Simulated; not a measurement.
## Geometry relaxation, with input and output: CH4OSSi

- system: CH4OSSi
- method: RKS PBE0-D4/def2-TZVP

Figures and captions count atoms from 1; the log counts them from 0 in places.

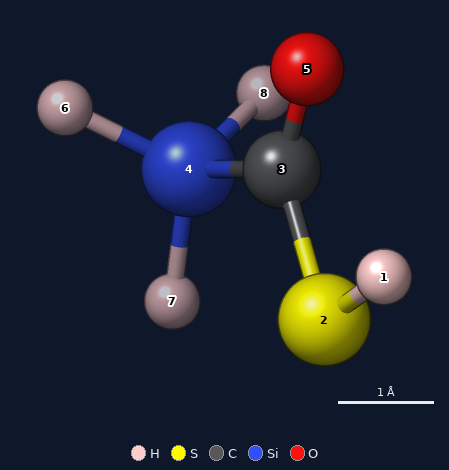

**Figure 1.** The input geometry (ball-and-stick view, seen at a tilt; atoms are numbered from 1 in the order of the input).

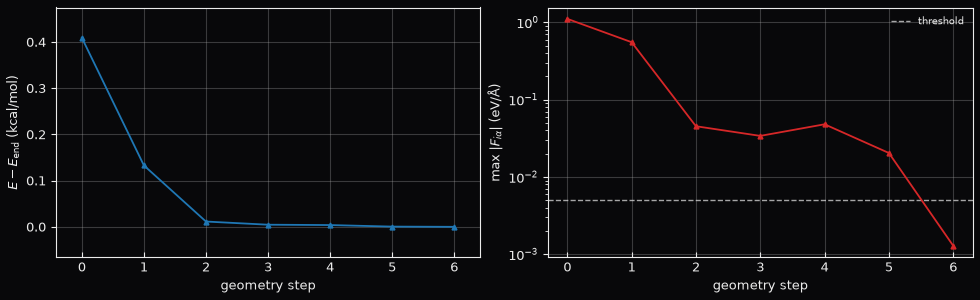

**Figure 2.** Progress of the relaxation, step by step (the first geometry is step 0 here and step 1 in the log).

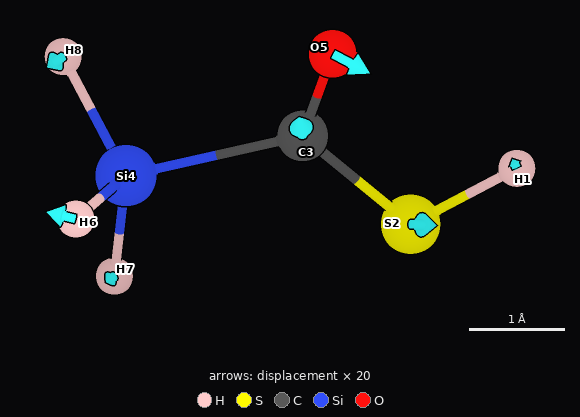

**Figure 3.** The starting structure with the displacements as teal arrows, magnified 20 times (ball-and-stick view, seen at a tilt). The two geometries are laid on each other by the best rigid fit. After 6 geometry steps the energy has fallen by 0.41 kcal/mol. Largest force component: 1.1 eV/Å at the start, 0.0013 eV/Å at the end. The largest move after the best rigid fit is that of O5, 0.024 Å. Largest moves by element: O 0.024 Å, S 0.019 Å, C 0.018 Å, H 0.018 Å, Si 0.002 Å. Among the contacts that change: S2–C3 1.754 → 1.785 Å, C3–O5 1.218 → 1.201 Å, H1–S2 1.354 → 1.346 Å. (Atoms are counted from 1 in the order of the input.)

These pictures come from the run below.

### Input file
```yaml
crystal:
  periodic: [false, false, false]
  atoms:
    - {symbol: H, position_ang: [1.666732, 1.025916, -1.314350]}
    - {symbol: S, position_ang: [1.681947, -0.091004, -0.549641]}
    - {symbol: C, position_ang: [0.013382, 0.019017, -0.020715]}
    - {symbol: Si, position_ang: [-0.582304, -1.376124, 1.165448]}
    - {symbol: O, position_ang: [-0.759879, 0.900641, -0.350771]}
    - {symbol: H, position_ang: [-0.994023, -0.717022, 2.426223]}
    - {symbol: H, position_ang: [0.527146, -2.332056, 1.395240]}
    - {symbol: H, position_ang: [-1.733892, -2.034473, 0.507071]}
basis:
  gaussian: {orbitals: def2-TZVP}
hamiltonian: {xc: pbe0, dispersion: d4}
relax: {f_tol: 0.005, max_steps: 200}
```

Run as:
```bash
dft run in.yaml --threads 4 --pin off --events-out ev --progress --plain --max-ram 9574MiB
```

### Output
```
Functional definition: PBE0
  name "PBE0"
  cite "Adamo & Barone, J. Chem. Phys. 110, 6158 (1999) doi:10.1063/1.478522"
  cite "Perdew, Burke & Ernzerhof, Phys. Rev. Lett. 77, 3865 (1996) doi:10.1103/PhysRevLett.77.3865"
  parent pbe
  parameter a = 0.25
  parameter kappa = 0.804
  parameter beta = 0.06672455060314922
  exchange = (1 - a)*pbe_x(kappa = kappa, mu = beta*pi^2/3) + a*exact_x
  correlation = pbe_c(beta = beta)
1046 factors; their error is unknown
mean field evaluation 1: about -21847.8366 eV, gradient 5.0e1 eV
mean field evaluation 2: about -21821.9602 eV, gradient 1.2e2 eV
mean field evaluation 4: about -21852.6342 eV, gradient 1.1e1 eV
mean field evaluation 8: about -21852.9068 eV, gradient 1.4e-1 eV
mean field evaluation 16: about -21852.9723 eV, gradient 9.4e-5 eV
mean field -21852.97230202 eV, -803.0819196226 hartree, gradient 1.8e-5 eV, S^2 0.000000; 0 other end points of the search recorded, 0 dependent functions left out
the calculation of the forces begins
reference -21852.97233209 eV, -803.0819207277 hartree; 24, 24 occupied and 136, 136 virtual orbitals, 1046 factors
relax step   1: F+E_penalty+E_count = -21853.12325149 eV  Δ(F+E_penalty+E_count) = +0.000e0 eV  max|allowed force component| = 1.111e0 eV/Å  Δτ_max = 0.0000 Å  (28 SCF iters, accepted)
these checks for a lower state are left out or cut short: starts, cluster_reference, orbital_swaps, neighbouring_geometries, increment
1046 factors; their error is unknown
mean field -21852.98447209 eV, -803.0823668644 hartree, gradient 1.8e-5 eV, S^2 0.000000; 0 other end points of the search recorded, 0 dependent functions left out
the calculation of the forces begins
reference -21852.98450214 eV, -803.0823679689 hartree; 24, 24 occupied and 136, 136 virtual orbitals, 1046 factors
relax step   2: F+E_penalty+E_count = -21853.13523411 eV  Δ(F+E_penalty+E_count) = -1.198e-2 eV  max|allowed force component| = 5.543e-1 eV/Å  Δτ_max = 0.0230 Å  (33 SCF iters, accepted)
these checks for a lower state are left out or cut short: starts, cluster_reference, orbital_swaps, neighbouring_geometries, increment
1046 factors; their error is unknown
mean field evaluation 32: about -21852.9900 eV, gradient 1.9e-5 eV
mean field -21852.99001310 eV, -803.0825704926 hartree, gradient 1.9e-5 eV, S^2 0.000000; 0 other end points of the search recorded, 0 dependent functions left out
the calculation of the forces begins
reference -21852.99004315 eV, -803.0825715972 hartree; 24, 24 occupied and 136, 136 virtual orbitals, 1046 factors
relax step   3: F+E_penalty+E_count = -21853.14049969 eV  Δ(F+E_penalty+E_count) = -5.266e-3 eV  max|allowed force component| = 4.537e-2 eV/Å  Δτ_max = 0.0152 Å  (32 SCF iters, accepted)
these checks for a lower state are left out or cut short: starts, cluster_reference, orbital_swaps, neighbouring_geometries, increment
1046 factors; their error is unknown
mean field -21852.99028668 eV, -803.0825805468 hartree, gradient 1.7e-5 eV, S^2 0.000000; 0 other end points of the search recorded, 0 dependent functions left out
the calculation of the forces begins
reference -21852.99031673 eV, -803.0825816508 hartree; 24, 24 occupied and 136, 136 virtual orbitals, 1046 factors
relax step   4: F+E_penalty+E_count = -21853.14079775 eV  Δ(F+E_penalty+E_count) = -2.981e-4 eV  max|allowed force component| = 3.403e-2 eV/Å  Δτ_max = 0.0063 Å  (33 SCF iters, accepted)
these checks for a lower state are left out or cut short: starts, cluster_reference, orbital_swaps, neighbouring_geometries, increment
1046 factors; their error is unknown
mean field -21852.99029086 eV, -803.0825807002 hartree, gradient 1.7e-5 eV, S^2 0.000000; 0 other end points of the search recorded, 0 dependent functions left out
the calculation of the forces begins
reference -21852.99032087 eV, -803.0825818032 hartree; 24, 24 occupied and 136, 136 virtual orbitals, 1046 factors
relax step   5: F+E_penalty+E_count = -21853.14083136 eV  Δ(F+E_penalty+E_count) = -3.361e-5 eV  max|allowed force component| = 4.808e-2 eV/Å  Δτ_max = 0.0119 Å  (33 SCF iters, accepted)
these checks for a lower state are left out or cut short: starts, cluster_reference, orbital_swaps, neighbouring_geometries, increment
1046 factors; their error is unknown
mean field -21852.99039561 eV, -803.0825845499 hartree, gradient 1.7e-5 eV, S^2 0.000000; 0 other end points of the search recorded, 0 dependent functions left out
the calculation of the forces begins
reference -21852.99042563 eV, -803.0825856529 hartree; 24, 24 occupied and 136, 136 virtual orbitals, 1046 factors
relax step   6: F+E_penalty+E_count = -21853.14097580 eV  Δ(F+E_penalty+E_count) = -1.444e-4 eV  max|allowed force component| = 2.045e-2 eV/Å  Δτ_max = 0.0074 Å  (32 SCF iters, accepted)
these checks for a lower state are left out or cut short: starts, cluster_reference, orbital_swaps, neighbouring_geometries, increment
1046 factors; their error is unknown
mean field -21852.99043192 eV, -803.0825858841 hartree, gradient 1.7e-5 eV, S^2 0.000000; 0 other end points of the search recorded, 0 dependent functions left out
the calculation of the forces begins
reference -21852.99046194 eV, -803.0825869872 hartree; 24, 24 occupied and 136, 136 virtual orbitals, 1046 factors
relax step   7: F+E_penalty+E_count = -21853.14099689 eV  Δ(F+E_penalty+E_count) = -2.108e-5 eV  max|allowed force component| = 1.291e-3 eV/Å  Δτ_max = 0.0031 Å  (34 SCF iters, accepted)
1046 factors; their error is unknown
mean field evaluation 64: about -21825.8085 eV, gradient 1.1e2 eV
mean field -21852.99043192 eV, -803.0825858841 hartree, gradient 4.9e-5 eV, S^2 0.000000; 1 other end points of the search recorded, 0 dependent functions left out
the calculation of the forces begins
reference -21852.99046194 eV, -803.0825869872 hartree; 24, 24 occupied and 136, 136 virtual orbitals, 1046 factors
Total energy: -21853.14102690 eV, -803.0881201477 hartree
Atom 0 at     1.661212     1.023877    -1.317049 Å, force    -0.000405     0.000212    -0.000326 eV/Å
Atom 1 at     1.694812    -0.091492    -0.563569 Å, force    -0.000002    -0.000071     0.000088 eV/Å
Atom 2 at    -0.001100     0.030110    -0.018961 Å, force     0.000081     0.000761    -0.000515 eV/Å
Atom 3 at    -0.583632    -1.374400     1.165262 Å, force    -0.000793    -0.000006     0.000230 eV/Å
Atom 4 at    -0.741035     0.915122    -0.354006 Å, force     0.000960    -0.001291     0.000894 eV/Å
Atom 5 at    -1.004922    -0.729735     2.431282 Å, force     0.000008    -0.000176    -0.000364 eV/Å
Atom 6 at     0.525082    -2.331582     1.403116 Å, force    -0.000342     0.000425    -0.000056 eV/Å
Atom 7 at    -1.731309    -2.047005     0.512430 Å, force     0.000494     0.000147     0.000048 eV/Å
Dipole moment:     0.166585    -0.220187     0.090089 e Å
```

### Trajectory as extended XYZ (Å, eV, eV/Å), 7 frames, from step=1 to step=7
```
8
Properties=species:S:1:pos:R:3:forces:R:3 step=1 energy=-21853.12325
H     1.6667    1.0259   -1.3143   -0.0173  -0.1277   0.0944
S     1.6819   -0.0910   -0.5496    0.3474   0.1433  -0.2259
C     0.0134    0.0190   -0.0207   -1.1115   0.7190  -0.0948
Si   -0.5823   -1.3761    1.1654    0.0512   0.0716  -0.0679
O    -0.7599    0.9006   -0.3508    0.7459  -0.7038   0.2178
H    -0.9940   -0.7170    2.4262   -0.0048  -0.0205   0.0180
H     0.5271   -2.3321    1.3952   -0.0060  -0.0597   0.0440
H    -1.7339   -2.0345    0.5071   -0.0048  -0.0221   0.0145
8
Properties=species:S:1:pos:R:3:forces:R:3 step=2 energy=-21853.13523
H     1.6624    1.0321   -1.3172   -0.0147  -0.0550   0.0429
S     1.6863   -0.0834   -0.5575    0.3156   0.0428  -0.1450
C     0.0118    0.0243   -0.0237   -0.5543   0.2434   0.0340
Si   -0.5796   -1.3733    1.1625    0.0134  -0.0340   0.0187
O    -0.7495    0.9019   -0.3543    0.2432  -0.2107   0.0580
H    -0.9948   -0.7235    2.4274   -0.0038   0.0106   0.0022
H     0.5148   -2.3451    1.4096    0.0077  -0.0003  -0.0025
H    -1.7322   -2.0383    0.5118   -0.0072   0.0031  -0.0083
8
Properties=species:S:1:pos:R:3:forces:R:3 step=3 energy=-21853.14050
H     1.6616    1.0340   -1.3192   -0.0089  -0.0011   0.0035
S     1.6993   -0.0810   -0.5650    0.0176   0.0008  -0.0059
C     0.0049    0.0256   -0.0210   -0.0454  -0.0234   0.0268
Si   -0.5811   -1.3759    1.1649    0.0149  -0.0233   0.0131
O    -0.7478    0.9013   -0.3530    0.0259   0.0275  -0.0252
H    -0.9982   -0.7232    2.4283   -0.0006  -0.0008  -0.0020
H     0.5146   -2.3473    1.4119   -0.0049   0.0188  -0.0107
H    -1.7343   -2.0387    0.5117    0.0013   0.0016   0.0003
8
Properties=species:S:1:pos:R:3:forces:R:3 step=4 energy=-21853.14080
H     1.6590    1.0318   -1.3167    0.0003   0.0024  -0.0010
S     1.6994   -0.0836   -0.5636   -0.0009  -0.0034  -0.0036
C     0.0028    0.0252   -0.0217   -0.0012  -0.0204   0.0340
Si   -0.5818   -1.3760    1.1653    0.0039  -0.0083  -0.0016
O    -0.7446    0.9045   -0.3547   -0.0015   0.0266  -0.0255
H    -0.9989   -0.7240    2.4290    0.0002  -0.0021  -0.0002
H     0.5177   -2.3430    1.4085   -0.0009   0.0086  -0.0052
H    -1.7344   -2.0400    0.5124    0.0001  -0.0033   0.0031
8
Properties=species:S:1:pos:R:3:forces:R:3 step=5 energy=-21853.14083
H     1.6578    1.0268   -1.3146    0.0052   0.0004  -0.0064
S     1.6979   -0.0891   -0.5627   -0.0112   0.0034   0.0210
C     0.0010    0.0295   -0.0170    0.0021  -0.0225  -0.0481
Si   -0.5837   -1.3752    1.1657    0.0014   0.0181   0.0050
O    -0.7409    0.9098   -0.3601   -0.0021   0.0096   0.0224
H    -1.0016   -0.7283    2.4316   -0.0018  -0.0049   0.0053
H     0.5228   -2.3347    1.4016    0.0051  -0.0051   0.0029
H    -1.7341   -2.0440    0.5140    0.0014   0.0011  -0.0021
8
Properties=species:S:1:pos:R:3:forces:R:3 step=6 energy=-21853.14098
H     1.6640    1.0231   -1.3161   -0.0030  -0.0006   0.0014
S     1.6942   -0.0914   -0.5610    0.0023   0.0036  -0.0036
C    -0.0028    0.0307   -0.0198    0.0066  -0.0205   0.0118
Si   -0.5840   -1.3743    1.1652    0.0059   0.0050  -0.0055
O    -0.7430    0.9145   -0.3563   -0.0061   0.0143  -0.0072
H    -1.0029   -0.7302    2.4322   -0.0018   0.0007   0.0023
H     0.5260   -2.3306    1.4003   -0.0013  -0.0011   0.0013
H    -1.7323   -2.0469    0.5139   -0.0026  -0.0015  -0.0005
8
Properties=species:S:1:pos:R:3:forces:R:3 step=7 energy=-21853.14100
H     1.6612    1.0239   -1.3170   -0.0004   0.0002  -0.0003
S     1.6948   -0.0915   -0.5636    0.0000  -0.0001   0.0001
C    -0.0011    0.0301   -0.0190    0.0001   0.0008  -0.0005
Si   -0.5836   -1.3744    1.1653   -0.0008   0.0000   0.0002
O    -0.7410    0.9151   -0.3540    0.0010  -0.0013   0.0009
H    -1.0049   -0.7297    2.4313    0.0000  -0.0002  -0.0004
H     0.5251   -2.3316    1.4031   -0.0003   0.0004  -0.0001
H    -1.7313   -2.0470    0.5124    0.0005   0.0001   0.0000
```

### Key numbers

```tsv
quantity	value
outcome	converged
total energy	−21853.1410 eV
mean-field energy	−21852.9905 eV
dispersion energy	−0.1506 eV
SCF solution under orbital rotations	stable
largest force (length of the vector) at the end	0.002 eV/Å
dipole moment	1.39 D
hardware	4 threads of Arm Neoverse V1, 23 GiB of memory available, shared host
wall time	15 s (CPU time 56 s)
peak memory	0.49 GiB
```
